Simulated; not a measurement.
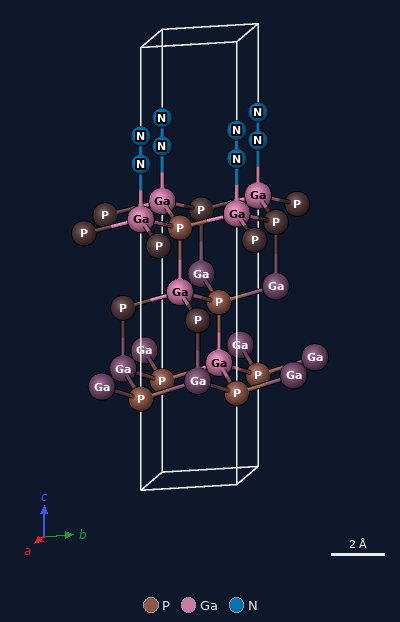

**Figure 1.** The starting structure (ball-and-stick view of the cell of the calculation, with the vacuum cut short, seen slightly off an axis; neighbours outside the cell are drawn fainter). An atom can appear more than once, as a periodic image.

**Ga3P3N2: geometry relaxation (part 1 of 3)**

- system: Ga3P3N2 (slab, 8 atoms in the cell)
- method: DFT r2SCAN, scalar-relativistic, plane waves, PAW, no spin polarisation

The structure derives from an entry of the Crystallography Open Database. The input holds or restrains some coordinates. Forces given for the steps count only the free coordinates. It belongs to a series of runs on one base structure; here: N2 put at a top Ga site.

Log
```
Engine: dft, x86_64-unknown-linux-gnu
Pseudopotentials: kind: paw
Pseudopotential: P, paw, valence charge 5, recommended cutoff 500 eV (meta_gga), P.paw
Pseudopotential: Ga, paw, valence charge 13, recommended cutoff 500 eV (meta_gga), Ga.paw
Pseudopotential: N, paw, valence charge 5, recommended cutoff 500 eV (meta_gga), N.paw
Functional definition: r2SCAN
  parameter k0 = 0.174
  parameter k1 = 0.065
  parameter a1 = 4.9479
  exchange = r2scan_x(k0 = k0, k1 = k1, a1 = a1)
  correlation = r2scan_c
Crystal: 8 atoms, lattice volume = 349.647 Å³
Basis set: ecut = 500 eV, 8757 PW (Γ), exchange–correlation on 120×120×800 points (64 copies of the dense FFT grid, shifted against one another)
Bands: 40, of which v1, the nominal top of the filled ones, is band 32 counted from 1 (31 counted from 0)
Symmetry: 6 space group operations
Space group: P3m1 (ITA 156), of the structure as read, at distance tolerance 7.0e-5 Å
k-points: 12 of 81 (time reversal used)
Non-local potential: P, projectors of the file, l = 0: 2, l = 1: 2, l = 2: 2
Non-local potential: Ga, projectors of the file, l = 0: 2, l = 1: 2, l = 2: 3, l = 3: 1
Non-local potential: N, projectors of the file, l = 0: 2, l = 1: 2, l = 2: 1
PAW form: soft (Blöchl's): semilocal exchange-correlation on the pseudo side does not see the compensation charge
PAW frozen core: P, regenerated for the run's functional (the file was generated under x = pbe(κ = 0.804, μ = 0.2195149727645171), c = pbe(β = 0.06672455060314922))
PAW frozen core: Ga, regenerated for the run's functional (the file was generated under x = pbe(κ = 0.804, μ = 0.2195149727645171), c = pbe(β = 0.06672455060314922))
PAW frozen core: N, regenerated for the run's functional (the file was generated under x = pbe(κ = 0.804, μ = 0.2195149727645171), c = pbe(β = 0.06672455060314922))
PAW one-centre angular grid: P, 302 points (default); XC on 160 Gauss nodes
PAW one-centre angular grid: Ga, 590 points (default); XC on 160 Gauss nodes
PAW one-centre angular grid: N, 302 points (default); XC on 160 Gauss nodes
Initial density: superposition of atomic densities (neutral atoms: chi_scale 0, normalization atom), corrected by the library's trained network
Initial wavefunctions: pseudopotential atomic-orbital guess
Functional: x = r2scan, c = r2scan; τ floored in thin density (d = 2e-4 eV/Å³)
SCF iter   1: F=—  HF=-14418.908252 eV  |F-HF|=—  |Δ(HF+E_count)|=         —  Δρ=1.12e-2  dr2=6.88e0  dr2_τ=3.67e-1  ethr=1.77e-3  p=0.043 e·Å  D=2.23e-2 V/Å  ΔV_dip=-0.61 eV  dr2_dipole=4.29e0  V_vac-E_F(+/−)=5.00/5.61 eV  ⟨swp⟩=10.1  Hψ=2609  notcnv=0
efield: sawtooth ramp at fractional position 0.9810 (placed from the atoms, in the widest stretch of the axis that holds none; the zero of the levels goes with the place), width 0.0400; the density the first Hamiltonian is built on has a dipole p = 0.043 e·Å; the dipole correction subtracts the counter field D = 2.23e-2 V/Å, which shifts the + side's vacuum level by -0.61 eV against the − side's; the planar-averaged density in the ramp window peaks in size at 7.4e-6 e/Å³
preconditioner: auto → Resta (q_TF=auto, 2.056 Å⁻¹)  ε∞=2.3  [insulator: Δε(μ)=0.789 eV  Ē_g=13.982 eV  σ=0.050 eV  W_gap=1.00  n_scr=58 (ndim 8)  ℏωp=15.6 eV  f_vac=0.539  D(μ)=0.00/eV (n_scr^D=0)  ε∞_Penn≈2.3  vacuum switching on, ρ_ref=1.4e-2 e/Å³]
SCF iter   2: F=—  HF=-14458.802209 eV  |F-HF|=—  |Δ(HF+E_count)|=    3.99e1  Δρ=1.08e-1  dr2=1.28e3  dr2_τ=3.47e0  ethr=1.77e-3  p=1.016 e·Å  D=5.26e-1 V/Å  ΔV_dip=-14.29 eV  dr2_dipole=8.47e2  V_vac-E_F(+/−)=-1.16/13.13 eV  ⟨swp⟩=10.0  Hψ=1778  notcnv=0  defer=48  recentre
preconditioner: auto → LDOS  [insulator: Δε(μ)=0.084 eV  Ē_g=13.265 eV  σ=0.050 eV  W_gap=0.56  n_scr=58 (ndim 8)  ℏωp=15.6 eV  f_vac=0.539  D(μ)=4.74/eV (n_scr^D=12)  ε∞_Penn≈2.4  β→1.0]
SCF iter   3: F=—  HF=-14418.824537 eV  |F-HF|=—  |Δ(HF+E_count)|=    4.00e1  Δρ=1.00e-2  dr2=6.08e0  dr2_τ=3.88e-3  ethr=1.77e-3  p=0.070 e·Å  D=3.64e-2 V/Å  ΔV_dip=-0.99 eV  dr2_dipole=3.77e0  V_vac-E_F(+/−)=4.82/5.81 eV  ⟨swp⟩=6.1  Hψ=1441  notcnv=0  defer=31
SCF iter   4: F=—  HF=-14418.512661 eV  |F-HF|=—  |Δ(HF+E_count)|=   3.12e-1  Δρ=7.99e-3  dr2=3.79e0  dr2_τ=8.93e-3  ethr=1.77e-3  p=0.114 e·Å  D=5.91e-2 V/Å  ΔV_dip=-1.61 eV  dr2_dipole=2.44e0  V_vac-E_F(+/−)=4.50/6.11 eV  ⟨swp⟩=2.8  Hψ=630  notcnv=0  defer=33
SCF iter   5: F=—  HF=-14418.449980 eV  |F-HF|=—  |Δ(HF+E_count)|=   6.27e-2  Δρ=1.49e-2  dr2=1.66e1  dr2_τ=5.82e-2  ethr=1.77e-3  p=0.212 e·Å  D=1.10e-1 V/Å  ΔV_dip=-2.99 eV  dr2_dipole=1.01e1  V_vac-E_F(+/−)=3.73/6.71 eV  ⟨swp⟩=4.3  Hψ=630  notcnv=0  defer=29  recentre
SCF iter   6: F=—  HF=-14418.761818 eV  |F-HF|=—  |Δ(HF+E_count)|=   3.12e-1  Δρ=9.35e-3  dr2=6.07e0  dr2_τ=2.19e-2  ethr=1.77e-3  p=0.136 e·Å  D=7.02e-2 V/Å  ΔV_dip=-1.91 eV  dr2_dipole=3.64e0  V_vac-E_F(+/−)=3.78/5.68 eV  ⟨swp⟩=4.0  Hψ=704  notcnv=0  defer=28
SCF iter   7: F=—  HF=-14418.466380 eV  |F-HF|=—  |Δ(HF+E_count)|=   2.95e-1  Δρ=7.28e-3  dr2=3.15e0  dr2_τ=1.21e-2  ethr=1.77e-3  p=0.193 e·Å  D=1.00e-1 V/Å  ΔV_dip=-2.72 eV  dr2_dipole=1.88e0  V_vac-E_F(+/−)=3.35/6.07 eV  ⟨swp⟩=3.4  Hψ=596  notcnv=0  defer=32
SCF iter   8: F=—  HF=-14418.439280 eV  |F-HF|=—  |Δ(HF+E_count)|=   2.71e-2  Δρ=6.84e-3  dr2=2.93e0  dr2_τ=1.06e-2  ethr=1.77e-3  p=0.205 e·Å  D=1.06e-1 V/Å  ΔV_dip=-2.88 eV  dr2_dipole=1.76e0  V_vac-E_F(+/−)=3.26/6.14 eV  ⟨swp⟩=1.2  Hψ=553  notcnv=0  defer=29
SCF iter   9: F=—  HF=-14418.372202 eV  |F-HF|=—  |Δ(HF+E_count)|=   6.71e-2  Δρ=6.04e-3  dr2=3.13e0  dr2_τ=1.02e-2  ethr=1.77e-3  p=0.262 e·Å  D=1.36e-1 V/Å  ΔV_dip=-3.69 eV  dr2_dipole=1.98e0  V_vac-E_F(+/−)=2.90/6.59 eV  ⟨swp⟩=2.6  Hψ=511  notcnv=0  defer=29
SCF iter  10: F=—  HF=-14418.352750 eV  |F-HF|=—  |Δ(HF+E_count)|=   1.95e-2  Δρ=2.76e-3  dr2=6.93e-1  dr2_τ=1.72e-4  ethr=1.77e-3  p=0.241 e·Å  D=1.25e-1 V/Å  ΔV_dip=-3.39 eV  dr2_dipole=4.27e-1  V_vac-E_F(+/−)=3.22/6.60 eV  ⟨swp⟩=1.5  Hψ=591  notcnv=0  defer=28
SCF iter  11: F=—  HF=-14418.347917 eV  |F-HF|=—  |Δ(HF+E_count)|=   4.83e-3  Δρ=1.73e-3  dr2=1.42e-1  dr2_τ=9.52e-4  ethr=1.08e-3  p=0.223 e·Å  D=1.16e-1 V/Å  ΔV_dip=-3.14 eV  dr2_dipole=8.94e-2  V_vac-E_F(+/−)=3.39/6.53 eV  ⟨swp⟩=1.6  Hψ=454  notcnv=0  defer=28
SCF iter  12: F=—  HF=-14418.344729 eV  |F-HF|=—  |Δ(HF+E_count)|=   3.19e-3  Δρ=9.33e-4  dr2=5.02e-2  dr2_τ=3.15e-5  ethr=2.22e-4  p=0.228 e·Å  D=1.18e-1 V/Å  ΔV_dip=-3.20 eV  dr2_dipole=3.13e-2  V_vac-E_F(+/−)=3.40/6.60 eV  ⟨swp⟩=2.0  Hψ=508  notcnv=0  defer=33
SCF iter  13: F=—  HF=-14418.343757 eV  |F-HF|=—  |Δ(HF+E_count)|=   9.72e-4  Δρ=3.18e-4  dr2=1.76e-3  dr2_τ=3.39e-5  ethr=7.85e-5  p=0.231 e·Å  D=1.19e-1 V/Å  ΔV_dip=-3.24 eV  dr2_dipole=8.59e-4  V_vac-E_F(+/−)=3.40/6.65 eV  ⟨swp⟩=1.6  Hψ=455  notcnv=0  defer=33
SCF iter  14: F=—  HF=-14418.344001 eV  |F-HF|=—  |Δ(HF+E_count)|=   2.44e-4  Δρ=7.66e-4  dr2=2.78e-2  dr2_τ=1.23e-4  ethr=2.75e-6  p=0.226 e·Å  D=1.17e-1 V/Å  ΔV_dip=-3.18 eV  dr2_dipole=1.77e-2  V_vac-E_F(+/−)=3.43/6.61 eV  ⟨swp⟩=2.0  Hψ=615  notcnv=0  defer=34
SCF iter  15: F=—  HF=-14418.343539 eV  |F-HF|=—  |Δ(HF+E_count)|=   4.62e-4  Δρ=3.87e-4  dr2=6.56e-3  dr2_τ=5.70e-6  ethr=2.75e-6  p=0.227 e·Å  D=1.18e-1 V/Å  ΔV_dip=-3.20 eV  dr2_dipole=4.17e-3  V_vac-E_F(+/−)=3.43/6.63 eV  ⟨swp⟩=1.1  Hψ=452  notcnv=0  defer=34
SCF iter  16: F=—  HF=-14418.343412 eV  |F-HF|=—  |Δ(HF+E_count)|=   1.27e-4  Δρ=2.96e-5  dr2=1.89e-5  dr2_τ=1.01e-6  ethr=2.75e-6  p=0.229 e·Å  D=1.18e-1 V/Å  ΔV_dip=-3.22 eV  dr2_dipole=6.21e-6  V_vac-E_F(+/−)=3.42/6.64 eV  ⟨swp⟩=1.2  Hψ=462  notcnv=0  defer=34
SCF iter  17: F=—  HF=-14418.343412 eV  |F-HF|=—  |Δ(HF+E_count)|=   3.21e-7  Δρ=2.58e-5  dr2=3.12e-5  dr2_τ=1.40e-7  ethr=2.95e-8  p=0.229 e·Å  D=1.18e-1 V/Å  ΔV_dip=-3.22 eV  dr2_dipole=2.02e-5  V_vac-E_F(+/−)=3.42/6.64 eV  ⟨swp⟩=17.8  Hψ=2857  notcnv=0
SCF iter  18: F=-14418.343404 eV  HF=-14418.343412 eV  |F-HF|=8.07e-6  |Δ(HF+E_count)|=   3.24e-7  Δρ=1.01e-5  dr2=5.03e-6  dr2_τ=6.86e-9  ethr=2.95e-8  p=0.229 e·Å  D=1.18e-1 V/Å  ΔV_dip=-3.22 eV  dr2_dipole=3.20e-6  V_vac-E_F(+/−)=3.42/6.64 eV  ⟨swp⟩=4.2  Hψ=1457  notcnv=0
SCF 1 converged in 18 iterations: F = -14418.343404 eV  dr2 = 5.03e-6
  greatest PAW one-centre occupation: 0.995 electrons in one spin orbital (limit 2), on the Ga atom at site 5 (counted from 0), in its partial waves of l = 2
relax step   1: F+E_penalty+E_count = -14418.34340392 eV  Δ(F+E_penalty+E_count) = +0.000e0 eV  max|allowed force component| = 1.951e0 eV/Å  Δτ_max = 0.0000 Å  (18 SCF iters, dr2 threshold 2.25e-5 eV, accepted)
Initial density: handed on by an earlier stage of this run
Initial wavefunctions: those handed on with the density
iter 1 solved again at ethr=3.70e-4 eV; its pass at ethr=3.10e-3 eV (dr2=2.37e-1 eV) is discarded
SCF iter   1: F=—  HF=-14418.379755 eV  |F-HF|=—  |Δ(HF+E_count)|=         —  Δρ=3.72e-3  dr2=2.55e-1  dr2_τ=2.51e-2  ethr=3.70e-4  p=0.229 e·Å  D=1.18e-1 V/Å  ΔV_dip=-3.22 eV  dr2_dipole=1.59e-1  V_vac-E_F(+/−)=3.46/6.68 eV  ⟨swp⟩=1.0  Hψ=1709  notcnv=0  defer=37
efield: sawtooth ramp at fractional position 0.9810 (handed on by an earlier solve), width 0.0400; the density the first Hamiltonian is built on has a dipole p = 0.229 e·Å; the dipole correction subtracts the counter field D = 1.18e-1 V/Å, which shifts the + side's vacuum level by -3.22 eV against the − side's; the planar-averaged density in the ramp window peaks in size at 3.1e-7 e/Å³
preconditioner: auto → LDOS  [metal: Δε(μ)=0.033 eV  Ē_g=13.509 eV  σ=0.050 eV  W_gap=0.36  n_scr=58 (ndim 8)  ℏωp=15.6 eV  f_vac=0.536  D(μ)=6.96/eV (n_scr^D=34)  β→1.0]
SCF iter   2: F=—  HF=-14418.363070 eV  |F-HF|=—  |Δ(HF+E_count)|=   1.67e-2  Δρ=7.37e-4  dr2=1.35e-3  dr2_τ=7.50e-4  ethr=3.70e-4  p=0.223 e·Å  D=1.16e-1 V/Å  ΔV_dip=-3.14 eV  dr2_dipole=6.35e-5  V_vac-E_F(+/−)=3.50/6.64 eV  ⟨swp⟩=2.0  Hψ=500  notcnv=0  defer=37
SCF iter   3: F=—  HF=-14418.363731 eV  |F-HF|=—  |Δ(HF+E_count)|=   6.61e-4  Δρ=2.55e-4  dr2=7.99e-4  dr2_τ=4.28e-5  ethr=2.11e-6  p=0.222 e·Å  D=1.15e-1 V/Å  ΔV_dip=-3.13 eV  dr2_dipole=2.33e-4  V_vac-E_F(+/−)=3.52/6.64 eV  ⟨swp⟩=2.0  Hψ=834  notcnv=0  defer=37
SCF iter   4: F=—  HF=-14418.363711 eV  |F-HF|=—  |Δ(HF+E_count)|=   1.98e-5  Δρ=1.23e-4  dr2=8.02e-5  dr2_τ=1.37e-6  ethr=1.56e-7  p=0.222 e·Å  D=1.15e-1 V/Å  ΔV_dip=-3.12 eV  dr2_dipole=5.76e-6  V_vac-E_F(+/−)=3.52/6.64 eV  ⟨swp⟩=11.9  Hψ=2830  notcnv=0
SCF iter   5: F=-14418.363686 eV  HF=-14418.363714 eV  |F-HF|=2.81e-5  |Δ(HF+E_count)|=   2.89e-6  Δρ=7.80e-5  dr2=3.29e-5  dr2_τ=4.98e-7  ethr=1.25e-7  p=0.221 e·Å  D=1.15e-1 V/Å  ΔV_dip=-3.11 eV  dr2_dipole=2.22e-6  V_vac-E_F(+/−)=3.53/6.65 eV  ⟨swp⟩=8.4  Hψ=2250  notcnv=0
SCF 2 converged in 5 iterations: F = -14418.363686 eV  dr2 = 3.29e-5
  greatest PAW one-centre occupation: 0.994 electrons in one spin orbital (limit 2), on the Ga atom at site 5 (counted from 0), in its partial waves of l = 2
relax step   2: F+E_penalty+E_count = -14418.36368575 eV  Δ(F+E_penalty+E_count) = -2.028e-2 eV  max|allowed force component| = 2.766e-1 eV/Å  Δτ_max = 0.0318 Å  (5 SCF iters, dr2 threshold 1.00e-4 eV, accepted)
[... from here on the SCF iterations and repeated set-up lines of each step are left out, up to the last step ...]
SCF 3 converged in 7 iterations: F = -14418.369386 eV  dr2 = 1.62e-6
relax step   3: F+E_penalty+E_count = -14418.36938606 eV  Δ(F+E_penalty+E_count) = -5.700e-3 eV  max|allowed force component| = 3.565e-1 eV/Å  Δτ_max = 0.0331 Å  (7 SCF iters, dr2 threshold 4.78e-6 eV, accepted)
SCF 4 converged in 8 iterations: F = -14418.382659 eV  dr2 = 2.78e-6
relax step   4: F+E_penalty+E_count = -14418.38265917 eV  Δ(F+E_penalty+E_count) = -1.327e-2 eV  max|allowed force component| = 1.294e-1 eV/Å  Δτ_max = 0.1087 Å  (8 SCF iters, dr2 threshold 7.95e-6 eV, accepted)
SCF 5 converged in 9 iterations: F = -14418.411606 eV  dr2 = 3.27e-7
relax step   5: F+E_penalty+E_count = -14418.41160602 eV  Δ(F+E_penalty+E_count) = -2.895e-2 eV  max|allowed force component| = 1.724e-1 eV/Å  Δτ_max = 0.1949 Å  (9 SCF iters, dr2 threshold 2.20e-6 eV, accepted)
SCF 6 converged in 9 iterations: F = -14418.452275 eV  dr2 = 5.63e-7
relax step   6: F+E_penalty+E_count = -14418.45227528 eV  Δ(F+E_penalty+E_count) = -4.067e-2 eV  max|allowed force component| = 3.899e-1 eV/Å  Δτ_max = 0.1933 Å  (9 SCF iters, dr2 threshold 3.91e-6 eV, accepted)
SCF 7 converged in 7 iterations: F = -14418.493880 eV  dr2 = 5.25e-6
relax step   7: F+E_penalty+E_count = -14418.49387998 eV  Δ(F+E_penalty+E_count) = -4.160e-2 eV  max|allowed force component| = 6.272e-1 eV/Å  Δτ_max = 0.1956 Å  (7 SCF iters, dr2 threshold 1.00e-4 eV, accepted)
SCF 8 converged in 8 iterations: F = -14418.536279 eV  dr2 = 1.06e-5
relax step   8: F+E_penalty+E_count = -14418.53627919 eV  Δ(F+E_penalty+E_count) = -4.240e-2 eV  max|allowed force component| = 1.300e-1 eV/Å  Δτ_max = 0.1975 Å  (8 SCF iters, dr2 threshold 1.00e-4 eV, accepted)
SCF 9 converged in 11 iterations: F = -14418.563759 eV  dr2 = 6.13e-7
relax step   9: F+E_penalty+E_count = -14418.56375938 eV  Δ(F+E_penalty+E_count) = -2.748e-2 eV  max|allowed force component| = 2.105e-1 eV/Å  Δτ_max = 0.1932 Å  (11 SCF iters, dr2 threshold 1.06e-6 eV, accepted)
SCF 10 converged in 10 iterations: F = -14418.580094 eV  dr2 = 1.84e-6
relax step  10: F+E_penalty+E_count = -14418.58009384 eV  Δ(F+E_penalty+E_count) = -1.633e-2 eV  max|allowed force component| = 6.626e-1 eV/Å  Δτ_max = 0.2000 Å  (10 SCF iters, dr2 threshold 2.77e-6 eV, accepted)
SCF 11 converged in 7 iterations: F = -14418.589164 eV  dr2 = 3.60e-5
```

A run of the r2SCAN relaxation behind this (8 atoms in its input) took 9.1 min of wall time on 2 threads of Intel Xeon Platinum 8259CL (Skylake/Cascade Lake), with a peak memory of 1.3 GiB. The command was `dft run input.yaml --threads 2 --pin off --max-ram 5120MiB --backend cpu --events-out ev --progress --plain --runs-dir out`. The host was shared, so the time is rough. The program was a development build.
